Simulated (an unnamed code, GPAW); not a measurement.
## Accuracy in the optics of MoS2 (model structure)

Settings are changed, step by step, from a base run on MoS2 (model structure). The cell was made here by substitution or stacking, whether or not such a phase is known. The cell is first relaxed with the unnamed code.

Main program and level: GPAW 26.7.0; DFT, PBE, plane-wave PAW (GPAW data sets), scalar-relativistic, RPA, optical limit.

### Step 1. The starting structure

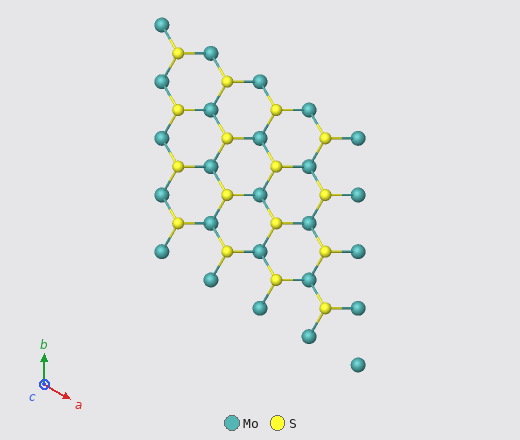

Start, viewed from above; molybdenum teal, sulfur yellow. 4×4×1 cells are drawn. Bonds to atoms that aren't drawn are left out. Some periodic images of atoms are drawn too.

The cell holds 3 atoms: 1 Mo and 2 S. Cell: a = 3.093 Å, b = 3.093 Å, c = 29.962 Å, α = 90.0°, β = 90.0°, γ = 120.0°. All Se replaced by S in a single layer of MoSe2. Vacuum lies along c. The height across the vacuum is the one that the program set for its solve, not the one typed.

Structure file:

```cif
data_structure
_symmetry_space_group_name_H-M 'P 1'
_symmetry_Int_Tables_number 1
_cell_length_a 3.0935
_cell_length_b 3.0935
_cell_length_c 29.9619
_cell_angle_alpha 90.000
_cell_angle_beta 90.000
_cell_angle_gamma 120.000
_cell_volume 248.31
loop_
_atom_site_label
_atom_site_type_symbol
_atom_site_fract_x
_atom_site_fract_y
_atom_site_fract_z
_atom_site_occupancy
Mo1 Mo 0.00000 0.00000 0.32220 1
S2 S 0.33333 0.66667 0.37362 1
S3 S 0.33333 0.66667 0.27079 1
```

### Step 2. Relaxation

Spectra hang on bond lengths, so the cell is first brought to its minimum.

This step: DFT, PBE, plane-wave PAW, default files, scalar-relativistic, relaxation (unnamed code).

input.yaml reads:

```yaml
crystal:
  lattice:
    - [3.093477419, -5.8e-09, 0.0]
    - [-1.5467387045, 2.6790300338, 0.0]
    - [0.0, 0.0, 19.30763106]
  atoms:
    - { symbol: Mo, position: [0.0, 0.0, 0.5] }
    - { symbol: S, position: [0.3333333333, 0.6666666667, 0.57978623] }
    - { symbol: S, position: [0.3333333333, 0.6666666667, 0.42021377] }
  periodic: [true, true, false]
kpoints:
  mp_grid: { grid: [8, 8, 1] }
scf:
  occupations: { method: fermi_dirac, width: 0.05 }
hamiltonian:
  xc: pbe
output:
  forces: true
  stress: true
relax:
  f_tol: 0.02
  max_steps: 50
  cell: {}
```

On the command line:

```bash
dft run input.yaml --threads 1 --pin off --max-ram 4096MiB --backend cpu --events-out ev --progress --plain --runs-dir out
```

Numbers of over 12 decimals in the logs are rounded to 6 here.

What it wrote:

```text
[...]
F+E_penalty+E_count = -6762.81580570 eV   max|allowed force component| = 1.792e-3 eV/Å   (the final SCF, on the basis selected at the relaxed cell)
  cell:  # Å, volume = 263.1767 Å³
    - [3.184737, -5.9574634982883835e-9, 0]
    - [-1.592368, 2.758063, 0]
    - [0, 0, 29.961932]
  atoms:
    - { symbol: Mo, position: [4.111937129797071e-18, 3.289549702545188e-17, 0.322203] }
    - { symbol: S, position: [0.333333, 0.666667, 0.374362] }
    - { symbol: S, position: [0.333333, 0.666667, 0.270044] }
[key lines of the parts left out:]
SCF converged after 7 iterations
Free energy (F): -6762.815806 eV
Fermi energy:    -5.056747 eV
P = ½ c Tr σ = -0.0072 N/m
```

Wall time 17 s (1 thread of Arm Neoverse V2, shared host); peak memory 0.4 GiB.

With the open boundary the program solves in a cell lengthened to 30.0 Å along the normal; volumes below are of that cell.

The steps of the relaxation:

| step | energy less that of the first step (eV) | largest force component (eV/Å) | volume (Å³) |
| --- | --- | --- | --- |
| 1 | 0.0000 | 1.0965 | 248.31 |
| 2 | -0.1349 | 0.0431 | 264.25 |
| 3 | -0.1352 | 0.0434 | 262.83 |
| 4 | -0.1354 | 0.0016 | 263.18 |
| 5* | -0.1357 | 0.0018 | 263.18 |

Relaxation steps marked * repeat the geometry before them on a plane-wave basis chosen anew for their cell, so energy and pressure can jump there.

Forces are held to the 12 operations that the run works with; a distortion that breaks them can't arise in this run.

| cell as run | before | after | change |
| --- | --- | --- | --- |
| a (Å) | 3.093 | 3.185 | +3.0 % |
| b (Å) | 3.093 | 3.185 | +3.0 % |

The atoms that moved most (Å, along periodic axes as changes of fractional coordinates times the final cell, across vacuum about the mean position):

| atom | dx | dy | dz | length |
| --- | --- | --- | --- | --- |
| S3 | 0.000 | 0.000 | -0.022 | 0.022 |
| S2 | 0.000 | 0.000 | 0.022 | 0.022 |

The relaxed structure:

```xyz
3
Lattice="3.1847 0.0000 0.0000 -1.5924 2.7581 0.0000 0.0000 0.0000 29.9619" Properties=species:S:1:pos:R:3
Mo    0.0000    0.0000    9.6538
S     0.0000    1.8387   11.2166
S     0.0000    1.8387    8.0910
```

The relaxation ends with a largest force component of 0.0018 eV/Å.

### Step 3. Ground state

First the ground state: is it a metal or has it a gap?

This step: DFT, PBE, plane-wave PAW (GPAW data sets), scalar-relativistic, ground state (GPAW 26.7.0).

The cell differs from the one that the last finished run ended in (c 29.962 → 19.308 Å).

gs.py reads:

```python
from ase import Atoms
from ase.dft.bandgap import bandgap
from gpaw import GPAW, PW, FermiDirac

atoms = Atoms(['Mo', 'S', 'S'],
              cell=[[3.184736567706, -0.000000005973, 0.000000000000],
                    [-1.592368278680, 2.758062774981, 0.000000000000],
                    [0.000000000000, 0.000000000000, 19.307631060000]],
              scaled_positions=[[0.000000000000, 0.000000000000, 0.500000000000],
                                [0.333333333333, 0.666666666667, 0.580940990200],
                                [0.333333333333, 0.666666666667, 0.419059009800]],
              pbc=[True, True, False])
atoms.calc = GPAW(mode=PW(450), xc='PBE', kpts={'size': (8, 8, 1), 'gamma': True},
                  occupations=FermiDirac(0.05), maxiter=150, txt='gs.txt')
print('energy (eV)', atoms.get_potential_energy())
print('Fermi level (eV)', atoms.calc.get_fermi_level())
print('valence electrons', atoms.calc.get_number_of_electrons())
print('gap (eV)', bandgap(atoms.calc, output=None)[0])
print('direct gap (eV)', bandgap(atoms.calc, direct=True, output=None)[0])
atoms.calc.write('gs.gpw')
```

On the command line:

```bash
OMP_NUM_THREADS=1 python gs.py
```

What it wrote:

```text
__  _  _
 | _ |_)|_||  |
 |__||  | ||/\| - 26.7.0

Versions:
  Python: 3.12.14
  ASE:    3.29.0
  Numpy:  2.5.5
  Scipy:  1.18.1
  Libxc:  7.0.0

Input parameters:
  mode=PW(ecut=450.000000),
  kpts=MonkhorstPack(size=(8, 8, 1), gamma=True),
  maxiter=150,
  occupations=Occupations(name='fermi-dirac', width=0.05, fixmagmom=False),
  xc=XC(name='PBE')

Diagonalizing LCAO Hamiltonian
Converting LCAO to pw mode

[...]
|         18 |         3.950 |     0.000 |
|         19 |         4.465 |     0.000 |

Gap: 1.816 eV
Transition (v -> c):
  (s=0, k=0, n=12, [0.00, 0.00, 0.00]) -> (s=0, k=6, n=13, [0.38, 0.38, 0.00])
Direct/indirect transitions are different
Direct gap: 1.962 eV
Transition at: (s=0, k=6, n=12, [0.38, 0.38, 0.00])
vacuum-level: 4.253  # V

--- standard output ---
energy (eV) -22.101273
Fermi level (eV) -0.820128
valence electrons 26.0
gap (eV) 1.815559
direct gap (eV) 1.962150
[key lines of the parts left out:]
Converged in 10 steps
Free energy:     -22.101273
dipole moment: (-9.458774, -8.305940, 0.000006)  # |e|*Ang
```

Numbers from this step:

- energy: -22.10 eV
- Fermi energy: -0.8201 eV
- gap on the k-mesh: 1.816 eV
- direct gap on the mesh: 1.962 eV
- electrons: 26

There is a gap, 1.82 eV on this mesh (points off the mesh can give less), so no carriers' term is needed.

### Step 4. Bands for the response

At the fixed density, many empty bands are solved on the mesh of the response, since the spectrum sums over them.

This step: DFT, PBE, plane-wave PAW (GPAW data sets), scalar-relativistic, bands at fixed density (GPAW 26.7.0).

nscf.py reads:

```python
from ase.dft.bandgap import bandgap
from gpaw import GPAW, FermiDirac

calc = GPAW('gs.gpw').fixed_density(kpts={'size': (24, 24, 1), 'gamma': True}, nbands=52, convergence={'bands': 46},
                                    occupations=FermiDirac(0.001), txt='nscf.txt')
print('gap (eV)', bandgap(calc, output=None)[0])
print('direct gap (eV)', bandgap(calc, direct=True, output=None)[0])
print('top band over the Fermi level (eV)', min(calc.get_eigenvalues(kpt=k)[45] for k in range(len(calc.get_ibz_k_points()))) - calc.get_fermi_level())
calc.write('full.gpw', mode='all')
```

On the command line:

```bash
OMP_NUM_THREADS=1 python nscf.py
```

What it wrote:

```text
Diagonalizing LCAO Hamiltonian
Converting LCAO to pw mode
convergence criteria:
- Maximum integral of absolute [eigenst]ate change: 4e-08 eV^2 / valence electron
maximum number of iterations: 150

SCF iterations
|iter     |      energy | eigst |  dens |
|iter:   1||             | +3.40 |       |
|iter:   2||             | +2.07 |       |
|iter:   3||             | +1.19 |       |
[...]
|iter:  15||             | -6.74 |       |
|iter:  16||             | -7.13 |       |
|iter:  17||             | -7.53c|       |
SCF steps: 17
  __  _  _
 | _ |_)|_||  |
 |__||  | ||/\| - 26.7.0

Versions:
  Python: 3.12.14
  ASE:    3.29.0
  Numpy:  2.5.5
  Scipy:  1.18.1
  Libxc:  7.0.0

Input parameters:
  mode=PW(ecut=450.000000),
  convergence={'bands': 46},
  gpts=array([16, 16, 96]),
  kpts=MonkhorstPack(size=(24, 24, 1), gamma=True),
  maxiter=150,
  nbands=52,
  occupations=Occupations(name='fermi-dirac', width=0.001, fixmagmom=False),
  parallel={},
  xc=XC(name='PBE')

--- standard output ---
gap (eV) 1.638969
direct gap (eV) 1.658306
top band over the Fermi level (eV) 17.586185
```

Read-outs, printed or worked out from the files:

```
gap on the k-mesh      : 1.639 eV
direct gap on the mesh : 1.658 eV
```

### Step 5. Dielectric function, RPA

Transitions between filled and empty bands, summed over the zone, give the optical response, so mesh, band count and broadening shape it.

The induced potential is part of this response.

This step: DFT, PBE, plane-wave PAW (GPAW data sets), scalar-relativistic, RPA, optical limit (GPAW 26.7.0).

df.py reads:

```python
from gpaw.response.df import DielectricFunction

df = DielectricFunction('full.gpw', frequencies={'type': 'nonlinear', 'domega0': 0.03, 'omega2': 8},
                        ecut=50,
                        eta=0.1,
                        nbands=46,
                        truncation='2D',
                        txt='df.txt')
for direction in ['x', 'z']:
    df.get_polarizability(xc='RPA', direction=direction, filename=f'df_{direction}.csv')
```

On the command line:

```bash
OMP_NUM_THREADS=1 python df.py
```

What it wrote:

```text
Using integrator: PointIntegrator
NonLinearFrequencyDescriptor(from 0.000 to 85.358 eV, 526 points)
Nonperiodic BCs:  [False False  True]
Using integrator: PointIntegrator
NonLinearFrequencyDescriptor(from 0.000 to 85.358 eV, 526 points)
Nonperiodic BCs:  [False False  True]

Calculating chi0 body with:
    Ground state adapter containing:
    Number of spins: 1
    Number of kpoints: 576
    Number of irreducible kpoints: 61
    Number of completely occupied states: 13
    Number of partially occupied states: 13

    Linear response parametrization:
    q_c: [0.0, 0.0, 0.0]
[...]
Calculating chi0 optical extensions with:
    Ground state adapter containing:
    Number of spins: 1
    Number of kpoints: 576
    Number of irreducible kpoints: 61
    Number of completely occupied states: 13
    Number of partially occupied states: 13

    Linear response parametrization:
    Number of frequency points: 526
    Planewave cutoff: 50.0
    Number of bands: 46
    Number of planewaves: 125
    Broadening (eta): 0.1
Integrating chi0 head and wings.

Symmetries of q_c:
    Direct symmetries (Uq -> q): 12
    Indirect symmetries (TUq -> q): 12
In total 24 allowed symmetries.

61 groups of equivalent kpoints. 89.409722% reduction.

Integral kind: spectral function wings
```

This step gave:

- static polarisability along x: 6.141 Å
- strongest absorbance peak: 2.924 eV
- peak absorbance: 21.30 %

The absorbance of the free sheet, E ∥ x has structure finer than the step of the table below, so its rows give means over 1 eV, whole bins alone (the curve runs from 0 to 17.5 eV). Peaks (eV: height): 2.9: 21.3, 4.2: 16.2, 6.2: 13.7, 10.9: 13.3.

Values under the direct gap are tails of Lorentzian lines. Absorbance of the free sheet, E ∥ x against photon energy; means over each step:

| photon energy (eV) | absorbance of the free sheet, E ∥ x (%) |
| --- | --- |
| 1 | 0.154 |
| 2 | 3.42 |
| 3 | 15.7 |
| 4 | 14.6 |
| 5 | 12.6 |
| 6 | 12.1 |
| 7 | 8.42 |
| 8 | 5.79 |
| 9 | 6.73 |
| 10 | 9.29 |
| 11 | 11.9 |
| 12 | 9.61 |
| 13 | 8.08 |
| 14 | 7.27 |
| 15 | 6.11 |
| 16 | 4.85 |

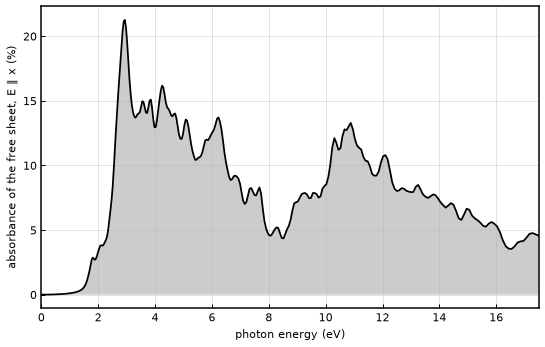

Absorbance of the free sheet, E ∥ x, plotted against photon energy.

### Step 6. Local-field cutoff, 130 eV

The size of the dielectric matrix is changed.

df.py reads:

```python
from gpaw.response.df import DielectricFunction

df = DielectricFunction('full.gpw', frequencies={'type': 'nonlinear', 'domega0': 0.03, 'omega2': 8},
                        ecut=130,
                        eta=0.1,
                        nbands=46,
                        truncation='2D',
                        txt='df.txt')
for direction in ['z']:
    df.get_polarizability(xc='RPA', direction=direction, filename=f'df_{direction}.csv')
```

On the command line:

```bash
OMP_NUM_THREADS=1 python df.py
```

What it wrote:

```text
Using integrator: PointIntegrator
NonLinearFrequencyDescriptor(from 0.000 to 85.358 eV, 526 points)
Nonperiodic BCs:  [False False  True]
Using integrator: PointIntegrator
NonLinearFrequencyDescriptor(from 0.000 to 85.358 eV, 526 points)
Nonperiodic BCs:  [False False  True]

Calculating chi0 body with:
    Ground state adapter containing:
    Number of spins: 1
    Number of kpoints: 576
    Number of irreducible kpoints: 61
    Number of completely occupied states: 13
    Number of partially occupied states: 13

    Linear response parametrization:
    q_c: [0.0, 0.0, 0.0]
[...]
Calculating chi0 optical extensions with:
    Ground state adapter containing:
    Number of spins: 1
    Number of kpoints: 576
    Number of irreducible kpoints: 61
    Number of completely occupied states: 13
    Number of partially occupied states: 13

    Linear response parametrization:
    Number of frequency points: 526
    Planewave cutoff: 130.0
    Number of bands: 46
    Number of planewaves: 533
    Broadening (eta): 0.1
Integrating chi0 head and wings.

Symmetries of q_c:
    Direct symmetries (Uq -> q): 12
    Indirect symmetries (TUq -> q): 12
In total 24 allowed symmetries.

61 groups of equivalent kpoints. 89.409722% reduction.

Integral kind: spectral function wings
```

(Continued in part 2 of 2.)

[Machine, clock and banner lines and Python warnings are left out of the logs.]

[Logs are printed without paths, hosts, clocks, repeated set-up lines and the standing remarks that a program may print on its own settings, such as how far it seeks lower states.]

[Hosts, paths, dates, database ids (printed as entryN), source tags and the programs' standing remarks are cut or masked in the printed files.]
